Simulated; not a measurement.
# C₂H₇BrSi: single points with varied inputs, part 2 of 2

Gaussian basis; the settings change from run to run. Earlier steps stand in the parts before.

**7. PBE0/def2-mTZVPP**

Set apart from the defaults: charge -1, multiplicity 2, D3(BJ) dispersion, high accuracy.

Input file in.yaml:

```yaml
crystal:
  periodic: [false, false, false]
  atoms:
    - {symbol: C, position_ang: [-1.168789, 1.038945, 0.186066]}
    - {symbol: Si, position_ang: [-0.006047, -0.316129, 0.720887]}
    - {symbol: C, position_ang: [1.270444, -0.686708, -0.613964]}
    - {symbol: Br, position_ang: [0.380692, -1.265489, -2.248069]}
    - {symbol: H, position_ang: [-1.703076, 0.749770, -0.721088]}
    - {symbol: H, position_ang: [-1.904212, 1.244424, 0.967150]}
    - {symbol: H, position_ang: [-0.623057, 1.963451, -0.017115]}
    - {symbol: H, position_ang: [-0.740715, -1.572876, 1.019763]}
    - {symbol: H, position_ang: [0.750978, 0.093085, 1.939619]}
    - {symbol: H, position_ang: [1.863292, 0.187644, -0.881492]}
    - {symbol: H, position_ang: [1.945791, -1.493118, -0.331156]}
basis:
  gaussian: {orbitals: def2-mTZVPP}
total_charge: -1
magnetization: {spin_polarized: true, initial_magnetization: 1}
hamiltonian: {xc: {name: PBE0}, dispersion: d3bj}
accuracy: high
output: {forces: true}
```

Launch:

```console
$ dft run in.yaml --threads 4 --pin off --events-out ev --progress --plain --max-ram 10444MiB
```

Standard output, cut to the lines that bear on the results:

```text
Functional definition: PBE0
  name "PBE0"
  cite "Adamo & Barone, J. Chem. Phys. 110, 6158 (1999) doi:10.1063/1.478522"
  cite "Perdew, Burke & Ernzerhof, Phys. Rev. Lett. 77, 3865 (1996) doi:10.1103/PhysRevLett.77.3865"
  parent pbe
[...]
2874 factors; integrals over basis functions are off by at most 2.2e-8 eV
[...]
mean field -80097.67302413 eV, -2943.5351914841 hartree, gradient 9.0e-8 eV, S^2 0.752601; 2 other end points of the search recorded, 0 dependent functions left out
[...]
reference -80097.67302721 eV, -2943.5351915970 hartree; 35, 34 occupied and 101, 102 virtual orbitals, 2874 factors
Total energy: -80097.90202407 eV, -2943.5436070767 hartree
Atom 0 at    -1.168789     1.038945     0.186066 Å, force    -0.349937     0.314435    -0.087975 eV/Å
Atom 1 at    -0.006047    -0.316129     0.720887 Å, force     1.626616    -0.412577     0.098748 eV/Å
Atom 2 at     1.270444    -0.686708    -0.613964 Å, force     1.394405     1.430161     3.875302 eV/Å
Atom 3 at     0.380692    -1.265489    -2.248069 Å, force    -2.310641    -1.609351    -4.599105 eV/Å
Atom 4 at    -1.703076     0.749770    -0.721088 Å, force     0.021873    -0.013326    -0.108342 eV/Å
Atom 5 at    -1.904212     1.244424     0.967150 Å, force    -0.011840     0.011610     0.018937 eV/Å
Atom 6 at    -0.623057     1.963451    -0.017115 Å, force     0.034086     0.051866    -0.048968 eV/Å
Atom 7 at    -0.740715    -1.572876     1.019763 Å, force    -0.105421    -0.130726     0.074453 eV/Å
Atom 8 at     0.750978     0.093085     1.939619 Å, force    -0.447696     0.216498     0.495186 eV/Å
Atom 9 at     1.863292     0.187644    -0.881492 Å, force     0.158761     0.188838     0.158257 eV/Å
Atom 10 at     1.945791    -1.493118    -0.331156 Å, force    -0.010207    -0.047430     0.123506 eV/Å
Dipole moment:    -0.075349     0.272110    -0.083211 e Å
```

Wall time 6.5 s (4 threads of Intel Xeon 6975P-C, shared host); peak memory 0.93 GiB.

Largest force 5.393 eV/Å, ⟨S²⟩ 0.753.

**8. revPBE0/6-31G**

This run has coordinates scaled by 1.25.

Input file in.yaml:

```yaml
crystal:
  periodic: [false, false, false]
  atoms:
    - {symbol: C, position_ang: [-1.460986, 1.298681, 0.232583]}
    - {symbol: Si, position_ang: [-0.007559, -0.395161, 0.901109]}
    - {symbol: C, position_ang: [1.588055, -0.858384, -0.767456]}
    - {symbol: Br, position_ang: [0.475865, -1.581861, -2.810086]}
    - {symbol: H, position_ang: [-2.128845, 0.937212, -0.901360]}
    - {symbol: H, position_ang: [-2.380264, 1.555530, 1.208937]}
    - {symbol: H, position_ang: [-0.778821, 2.454313, -0.021394]}
    - {symbol: H, position_ang: [-0.925894, -1.966095, 1.274704]}
    - {symbol: H, position_ang: [0.938722, 0.116356, 2.424524]}
    - {symbol: H, position_ang: [2.329115, 0.234555, -1.101864]}
    - {symbol: H, position_ang: [2.432238, -1.866397, -0.413945]}
basis:
  gaussian: {orbitals: 6-31G}
hamiltonian: {xc: {name: revPBE0}}
output: {forces: true}
```

Same command.

Standard output, cut to the lines that bear on the results:

```text
Functional definition: revPBE0
  name "revPBE0"
  cite "Zhang & Yang, Phys. Rev. Lett. 80, 890 (1998) doi:10.1103/PhysRevLett.80.890"
  cite "Adamo & Barone, J. Chem. Phys. 110, 6158 (1999) doi:10.1063/1.478522"
  cite "Perdew, Burke & Ernzerhof, Phys. Rev. Lett. 77, 3865 (1996) doi:10.1103/PhysRevLett.77.3865"
[...]
881 factors; integrals over basis functions are off by at most 6.6e-4 eV
[...]
mean field -80085.72641928 eV, -2943.0961618535 hartree, gradient 1.0e-5 eV, S^2 0.000000; 0 other end points of the search recorded, 0 dependent functions left out
[...]
reference -80085.72645251 eV, -2943.0961630748 hartree; 34, 34 occupied and 40, 40 virtual orbitals, 881 factors
Total energy: -80085.72645251 eV, -2943.0961630748 hartree
Atom 0 at    -1.460986     1.298681     0.232583 Å, force    -1.198096     1.393787    -0.618699 eV/Å
Atom 1 at    -0.007559    -0.395161     0.901109 Å, force    -0.181928     0.014304    -0.204227 eV/Å
Atom 2 at     1.588055    -0.858384    -0.767456 Å, force     2.186277     0.262712     0.437084 eV/Å
Atom 3 at     0.475865    -1.581861    -2.810086 Å, force     1.321632     0.848805     2.385205 eV/Å
Atom 4 at    -2.128845     0.937212    -0.901360 Å, force     2.320897     1.115601     3.817245 eV/Å
Atom 5 at    -2.380264     1.555530     1.208937 Å, force     3.119063    -0.946000    -3.174895 eV/Å
Atom 6 at    -0.778821     2.454313    -0.021394 Å, force    -2.189183    -3.917872     0.874358 eV/Å
Atom 7 at    -0.925894    -1.966095     1.274704 Å, force     1.469238     2.468634    -0.610389 eV/Å
Atom 8 at     0.938722     0.116356     2.424524 Å, force    -1.384491    -0.785314    -2.369622 eV/Å
Atom 9 at     2.329115     0.234555    -1.101864 Å, force    -2.565574    -3.641876     0.848386 eV/Å
Atom 10 at     2.432238    -1.866397    -0.413945 Å, force    -2.897835     3.187220    -1.384446 eV/Å
Dipole moment:     0.098772     0.349307     0.548408 e Å
```

Wall time 0.8 s (4 threads of Intel Xeon 6975P-C, shared host).

Largest force 4.605 eV/Å, dipole 3.16 D.

**9. BHLYP/ANO-RCC-VTZP**

Options: charge +1, multiplicity 2, D3(BJ) with three-body dispersion, high accuracy.

Input file in.yaml:

```yaml
crystal:
  periodic: [false, false, false]
  atoms:
    - {symbol: C, position_ang: [-1.168789, 1.038945, 0.186066]}
    - {symbol: Si, position_ang: [-0.006047, -0.316129, 0.720887]}
    - {symbol: C, position_ang: [1.270444, -0.686708, -0.613964]}
    - {symbol: Br, position_ang: [0.380692, -1.265489, -2.248069]}
    - {symbol: H, position_ang: [-1.703076, 0.749770, -0.721088]}
    - {symbol: H, position_ang: [-1.904212, 1.244424, 0.967150]}
    - {symbol: H, position_ang: [-0.623057, 1.963451, -0.017115]}
    - {symbol: H, position_ang: [-0.740715, -1.572876, 1.019763]}
    - {symbol: H, position_ang: [0.750978, 0.093085, 1.939619]}
    - {symbol: H, position_ang: [1.863292, 0.187644, -0.881492]}
    - {symbol: H, position_ang: [1.945791, -1.493118, -0.331156]}
basis:
  gaussian: {orbitals: ANO-RCC-VTZP}
total_charge: 1
magnetization: {spin_polarized: true, initial_magnetization: 1}
hamiltonian: {xc: {name: BHLYP}, dispersion: d3bjatm}
accuracy: high
output: {forces: true}
```

Same command.

Standard output, cut to the lines that bear on the results:

```text
Functional definition: BHLYP
  name "BHLYP"
  cite "Becke, J. Chem. Phys. 98, 1372 (1993) doi:10.1063/1.464304"
  cite "Becke, Phys. Rev. A 38, 3098 (1988) doi:10.1103/PhysRevA.38.3098"
  cite "Lee, Yang & Parr, Phys. Rev. B 37, 785 (1988) doi:10.1103/PhysRevB.37.785"
[...]
4447 factors; integrals over basis functions are off by at most 4.3e-9 eV
[...]
mean field -80993.49730852 eV, -2976.4561267238 hartree, gradient 6.7e-8 eV, S^2 0.755832; 4 other end points of the search recorded, 0 dependent functions left out
[...]
reference -80993.49734540 eV, -2976.4561280791 hartree; 34, 33 occupied and 201, 202 virtual orbitals, 4447 factors
Total energy: -80993.87505572 eV, -2976.4700086772 hartree
Relativity: scalar
Atom 0 at    -1.168789     1.038945     0.186066 Å, force     0.244909     0.000779    -0.391329 eV/Å
Atom 1 at    -0.006047    -0.316129     0.720887 Å, force    -1.957922     0.457583     1.930746 eV/Å
Atom 2 at     1.270444    -0.686708    -0.613964 Å, force     1.511160    -0.465231    -1.832194 eV/Å
Atom 3 at     0.380692    -1.265489    -2.248069 Å, force     0.438988     0.297072     0.941714 eV/Å
Atom 4 at    -1.703076     0.749770    -0.721088 Å, force     0.021949     0.168817     0.253056 eV/Å
Atom 5 at    -1.904212     1.244424     0.967150 Å, force     0.269428    -0.159099    -0.184046 eV/Å
Atom 6 at    -0.623057     1.963451    -0.017115 Å, force    -0.204343    -0.237254     0.053639 eV/Å
Atom 7 at    -0.740715    -1.572876     1.019763 Å, force     0.335142     0.185234    -0.308002 eV/Å
Atom 8 at     0.750978     0.093085     1.939619 Å, force     0.260840    -0.218004    -0.577754 eV/Å
Atom 9 at     1.863292     0.187644    -0.881492 Å, force    -0.463742     0.003439     0.044373 eV/Å
Atom 10 at     1.945791    -1.493118    -0.331156 Å, force    -0.456409    -0.033335     0.069796 eV/Å
Dipole moment:     0.331094     0.034685     0.006227 e Å
```

It took 2.6 min on 4 threads of Intel Xeon 6975P-C, shared host; peak memory 2.5 GiB.

Largest force 2.788 eV/Å, ⟨S²⟩ 0.756.

**10. RPBE/def2-TZVP**

Options: multiplicity 3, coordinates scaled by 0.92, D4 dispersion.

Input file in.yaml:

```yaml
crystal:
  periodic: [false, false, false]
  atoms:
    - {symbol: C, position_ang: [-1.075286, 0.955829, 0.171181]}
    - {symbol: Si, position_ang: [-0.005564, -0.290839, 0.663216]}
    - {symbol: C, position_ang: [1.168808, -0.631771, -0.564847]}
    - {symbol: Br, position_ang: [0.350236, -1.164250, -2.068224]}
    - {symbol: H, position_ang: [-1.566830, 0.689788, -0.663401]}
    - {symbol: H, position_ang: [-1.751875, 1.144870, 0.889778]}
    - {symbol: H, position_ang: [-0.573212, 1.806375, -0.015746]}
    - {symbol: H, position_ang: [-0.681458, -1.447046, 0.938182]}
    - {symbol: H, position_ang: [0.690899, 0.085638, 1.784450]}
    - {symbol: H, position_ang: [1.714229, 0.172632, -0.810972]}
    - {symbol: H, position_ang: [1.790127, -1.373668, -0.304663]}
basis:
  gaussian: {orbitals: def2-TZVP}
magnetization: {spin_polarized: true, initial_magnetization: 2}
hamiltonian: {xc: {name: RPBE}, dispersion: d4}
output: {forces: true}
```

The command is unchanged.

Standard output, cut to the lines that bear on the results:

```text
Functional definition: RPBE
  name "RPBE"
  cite "Hammer, Hansen & Nørskov, Phys. Rev. B 59, 7413 (1999) doi:10.1103/PhysRevB.59.7413"
  cite "Perdew, Burke & Ernzerhof, Phys. Rev. Lett. 77, 3865 (1996) doi:10.1103/PhysRevLett.77.3865"
[...]
1296 factors; their error is unknown
[...]
mean field -80100.59725911 eV, -2943.6426551374 hartree, gradient 1.8e-5 eV, S^2 2.002917; 6 other end points of the search recorded, 0 dependent functions left out
[...]
reference -80100.59730246 eV, -2943.6426567305 hartree; 35, 33 occupied and 154, 156 virtual orbitals, 1296 factors
Total energy: -80101.51859119 eV, -2943.6765134670 hartree
Atom 0 at    -1.075286     0.955829     0.171181 Å, force    -0.005771     0.021199    -0.235963 eV/Å
Atom 1 at    -0.005564    -0.290839     0.663216 Å, force     0.157511    -0.299513     2.217249 eV/Å
Atom 2 at     1.168808    -0.631771    -0.564847 Å, force     2.775510     1.117357     2.809322 eV/Å
Atom 3 at     0.350236    -1.164250    -2.068224 Å, force    -4.153633    -2.797570    -7.631914 eV/Å
Atom 4 at    -1.566830     0.689788    -0.663401 Å, force    -2.069880    -0.896818    -3.337910 eV/Å
Atom 5 at    -1.751875     1.144870     0.889778 Å, force    -2.684262     0.750661     2.860417 eV/Å
Atom 6 at    -0.573212     1.806375    -0.015746 Å, force     1.926557     3.430873    -0.788397 eV/Å
Atom 7 at    -0.681458    -1.447046     0.938182 Å, force    -1.450875    -2.647396     0.506795 eV/Å
Atom 8 at     0.690899     0.085638     1.784450 Å, force     1.331451     0.756057     2.566969 eV/Å
Atom 9 at     1.714229     0.172632    -0.810972 Å, force     1.935554     3.726364    -0.569144 eV/Å
Atom 10 at     1.790127    -1.373668    -0.304663 Å, force     2.237838    -3.161216     1.602574 eV/Å
Dipole moment:     0.076932     0.206921     0.040816 e Å
```

Wall time 4.6 s (4 threads of Intel Xeon 6975P-C, shared host); peak memory 0.41 GiB.

Largest force 9.128 eV/Å, dipole 1.08 D, ⟨S²⟩ 2.003.

**11. The runs in one table**

```csv
level,charge,multiplicity,geometry,functions,energy (eV),time
wB97M-V/def2-mTZVP,0,3,relaxed,117,-80101.574,11 s
HSE06/6-31G*,-1,2,relaxed,98,-80087.859,5.5 s
revPBE0/def2-SVP,0,1,"relaxed, point charge",113,-80093.505,0.9 s
SVWN5/def2-TZVP,1,2,relaxed,189,-79954.785,0.95 s
r2SCANh/aug-cc-pVTZ,1,2,scaled,362,-80100.587,41 s
PBE0/def2-mTZVPP,-1,2,relaxed,136,-80097.902,6.5 s
revPBE0/6-31G,0,1,scaled,74,-80085.726,0.8 s
BHLYP/ANO-RCC-VTZP,1,2,relaxed,235,-80993.875,2.6 min
RPBE/def2-TZVP,0,3,scaled,189,-80101.519,4.6 s
```

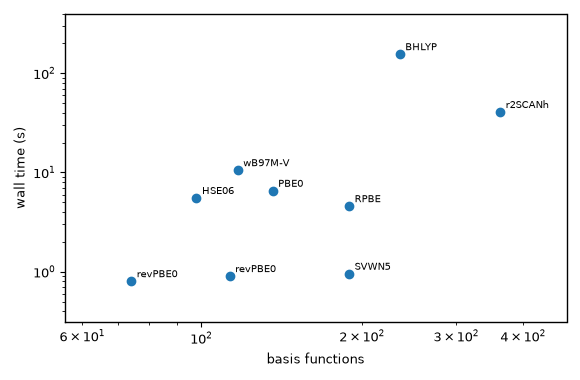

Wall time against the number of basis functions (shared host).

**12. Results**

The summary covers parts 1 to 2.

```
quantity                        value
    runs                            9
quickest         revPBE0/6-31G, 0.8 s
 slowest  BHLYP/ANO-RCC-VTZP, 2.6 min
```

What this shows: The runs differ in state or geometry as well as level, so their energies can't be set against each other. BHLYP/ANO-RCC-VTZP took 194 times as long as revPBE0/6-31G. The jobs differ in tasks and options as well as level.
